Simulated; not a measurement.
**Run report: SbPb, single-point calculation**

SbPb (I4/mmm, 2 atoms in the cell), computed with DFT PBE, scalar-relativistic, plane waves, PAW, no spin polarisation.

The structure derives from a Materials Project entry. Figures and captions count atoms from 1; the log counts them from 0 in places.

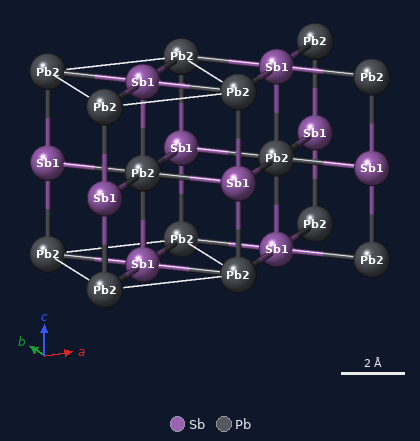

*The structure (ball-and-stick view of the cell 2 times as large as that of the calculation, set on its symmetry axes, repeated 2 × 1 × 1, seen slightly off an axis; atoms are numbered from 1 in the order of the input).*

Near neighbours in the crystal (not all of them lie inside the picture): Sb has 6 Pb at 3.05 to 3.31 Å; Pb has 6 Sb at 3.05 to 3.31 Å.

Input file
```yaml
crystal:
  lattice:
    - [0.0, 3.3066571941, 3.0520445902]
    - [3.3066571941, 0.0, 3.0520445902]
    - [3.3066571941, 3.3066571941, 0.0]
  atoms:
    - { symbol: Sb, position: [0.5, 0.5, 0.5] }
    - { symbol: Pb, position: [0.0, 0.0, 0.0] }
basis:
  ecutwfc: 420
kpoints:
  mp_grid: { grid: [14, 14, 14] }
hamiltonian:
  xc: pbe
  pseudopotentials: { kind: paw }
scf:
  occupations: { method: gaussian, width: 0.15 }
output:
  forces: true
  stress: true
  eigenvalues: true
```

Hardware: 1 thread of Arm Neoverse N1, 98 GiB of memory available, shared host.

Run as:
```bash
dft run input.yaml --threads 1 --pin off --max-ram 2048MiB --backend cpu --events-out ev --progress --plain --runs-dir out
```

What the program printed
```
Engine: dft, aarch64-unknown-linux-gnu
Pseudopotentials: kind: paw
Pseudopotential: Sb, paw, valence charge 15, recommended cutoff 420 eV (normal), Sb.paw
Pseudopotential: Pb, paw, valence charge 14, recommended cutoff 420 eV (normal), Pb.paw
Functional definition: PBE
  parameter kappa = 0.804
  parameter beta = 0.06672455060314922
  exchange = pbe_x(kappa = kappa, mu = beta*pi^2/3)
  correlation = pbe_c(beta = beta)
Crystal: 2 atoms, lattice volume = 66.742 Å³
Basis set: ecut = 420 eV, 1315 PW (Γ), exchange–correlation on 64×64×64 points (8 copies of the dense FFT grid, shifted against one another)
Bands: 19, of which v1, the nominal top of the filled ones, is band 15 counted from 1 (14 counted from 0)
Symmetry: 16 space group operations
Space group: I4/mmm (ITA 139), of the structure as read, at distance tolerance 4.1e-5 Å
k-points: 244 of 2744
Non-local potential: Sb, projectors of the file, l = 0: 2, l = 1: 2, l = 2: 2, l = 3: 2
Non-local potential: Pb, projectors of the file, l = 0: 2, l = 1: 2, l = 2: 2, l = 3: 2
PAW form: soft (Blöchl's): semilocal exchange-correlation on the pseudo side does not see the compensation charge
PAW one-centre angular grid: Sb, 590 points (default); XC on 64 Gauss nodes
PAW one-centre angular grid: Pb, 590 points (default); XC on 64 Gauss nodes
Initial density: superposition of atomic densities (neutral atoms: chi_scale 0, normalization atom), corrected by the library's trained network
Initial wavefunctions: pseudopotential atomic-orbital guess
Functional: x = pbe(κ = 0.804, μ = 0.2195149727645171), c = pbe(β = 0.06672455060314922)
SCF iter   1: F=—  HF=-18390.671064 eV  |F-HF|=—  |Δ(HF+E_count)|=         —  Δρ=9.63e-4  dr2=7.40e-4  ethr=1.77e-3  ⟨swp⟩=6.0  Hψ=23028  notcnv=0
preconditioner: auto → Kerker (q_TF=auto, 2.374 Å⁻¹)  [metal: Δε(μ)=0.008 eV  Ē_g=14.950 eV  σ=0.150 eV  W_gap=0.03  n_scr=14 (ndim 8)  ℏωp=19.8 eV  f_vac=0.004  D(μ)=1.57/eV (n_scr^D=14)]
SCF iter   2: F=—  HF=-18390.669000 eV  |F-HF|=—  |Δ(HF+E_count)|=   2.06e-3  Δρ=6.63e-4  dr2=4.24e-4  ethr=2.55e-6  ⟨swp⟩=2.2  Hψ=10158  notcnv=0
SCF iter   3: F=—  HF=-18390.668989 eV  |F-HF|=—  |Δ(HF+E_count)|=   1.16e-5  Δρ=3.06e-4  dr2=8.06e-5  ethr=1.46e-6  ⟨swp⟩=2.4  Hψ=7051  notcnv=0
SCF iter   4: F=—  HF=-18390.668986 eV  |F-HF|=—  |Δ(HF+E_count)|=   2.36e-6  Δρ=1.34e-4  dr2=1.11e-5  ethr=2.78e-7  ⟨swp⟩=2.3  Hψ=5676  notcnv=0
SCF iter   5: F=—  HF=-18390.668987 eV  |F-HF|=—  |Δ(HF+E_count)|=   1.16e-6  Δρ=3.23e-5  dr2=8.17e-7  ethr=3.82e-8  ⟨swp⟩=2.1  Hψ=7669  notcnv=0
SCF iter   6: F=-18390.668989 eV  HF=-18390.668989 eV  |F-HF|=5.50e-8  |Δ(HF+E_count)|=   1.44e-6  Δρ=1.08e-5  dr2=7.29e-8  ethr=3.45e-10  ⟨swp⟩=4.0  Hψ=21740  notcnv=0
SCF 1 converged in 6 iterations: F = -18390.668989 eV  dr2 = 7.29e-8
  greatest PAW one-centre occupation: 0.996 electrons in one spin orbital (limit 2), on the Sb atom at site 0 (counted from 0), in its partial waves of l = 2
SCF converged after 6 iterations
Free energy (F): -18390.668989 eV
Harris-Foulkes:  -18390.668989 eV  (|F-HF|=5.50e-8)
Internal energy: -18390.651389 eV  (E = F + TS)
E sigma→0 (E₀):  -18390.660189 eV
Entropy (-TS):   -0.017599 eV (-8.800 meV/atom)
Fermi energy:    8.663918 eV
--- Per-component energies (eV) ---
  E_band       = -243.903804
  E_kinetic    = 494.722686
  E_local      = -2793.683366  (includes V_loc(G=0)·N_el)
  E_nonlocal   = 711.979781
  E_hartree    = 1200.476049
  E_xc         = -358.042339
  E_vxc        = -227.245741  (∫ρ·V_xc dr)
  E_paw        = -14981.817648  (= ΣΔE_a)
  E_vpaw       = -830.641285  (= ΣTr[D̂ρ^β])
  E_aug_tail   = 0.000048  (compensation charges beyond the density's cutoff)
  E_ewald      = -2664.286600
  E_smearing   = -0.017599  (= −TS)
  E_closure    = 0.000000  (closes the sum)
  Σ components = -18390.668989   (vs F -18390.668989, Δ=0.00e0)
--- Forces (eV/Å), atoms counted from 1 ---
  atom   1  Sb     0.00000000     0.00000000    -0.00000000
  atom   2  Pb    -0.00000000     0.00000000    -0.00000000
  max |Σ_I F_I| component: 4.97e-29 eV/Å
--- Stress (GPa, compression-positive) ---
       -2.718587       0.000000       0.000000
        0.000000      -2.718587       0.000000
        0.000000      -0.000000       4.029460
  P = ⅓ Tr σ = -0.4692 GPa (-4.692 kbar)
--- Band table (eV; the first three rows and the last of 244) ---
  k-point 0: bands = ["-19.9539", "-19.9291", "-19.9291", "-19.8980", "-19.8919", "-8.0857", "-8.0577", "-8.0573", "-8.0573", "-8.0410", "-2.5956", "4.3606", "7.4404", "8.4375", "8.4375", "12.3929", "12.3929", "14.4194", "14.4194"]
  k-point 1: bands = ["-19.9538", "-19.9290", "-19.9290", "-19.8979", "-19.8918", "-8.0868", "-8.0584", "-8.0569", "-8.0562", "-8.0408", "-2.5442", "4.1433", "7.5509", "8.4332", "8.4790", "12.1530", "12.1904", "14.1642", "14.4317"]
  k-point 2: bands = ["-19.9535", "-19.9288", "-19.9287", "-19.8978", "-19.8918", "-8.0901", "-8.0605", "-8.0557", "-8.0529", "-8.0401", "-2.3906", "3.5948", "7.7923", "8.4263", "8.5944", "11.6212", "11.7176", "13.5177", "14.3463"]
  k-point 243: bands = ["-19.9553", "-19.9256", "-19.9256", "-19.8961", "-19.8930", "-8.1529", "-8.0541", "-8.0416", "-8.0262", "-8.0262", "0.2923", "1.3074", "4.3046", "6.1825", "6.1825", "11.7290", "14.7351", "14.7351", "17.4127"]
```

Results in brief

| quantity | value |
| --- | --- |
| outcome | converged |
| space group (tolerance 0.01 Å) | I4/mmm (139) |
| electrons treated | 29 |
| free energy | −18390.6690 eV |
| Fermi energy | 8.664 eV |
| gap on the k-point mesh | none (metallic) |
| pressure | −0.47 GPa |
| largest force (length of the vector) | under 0.001 eV/Å |
| wall time | 28 s |
| peak memory | 0.52 GiB |

Remarks

Spin–orbit coupling is left out, which matters for Pb.
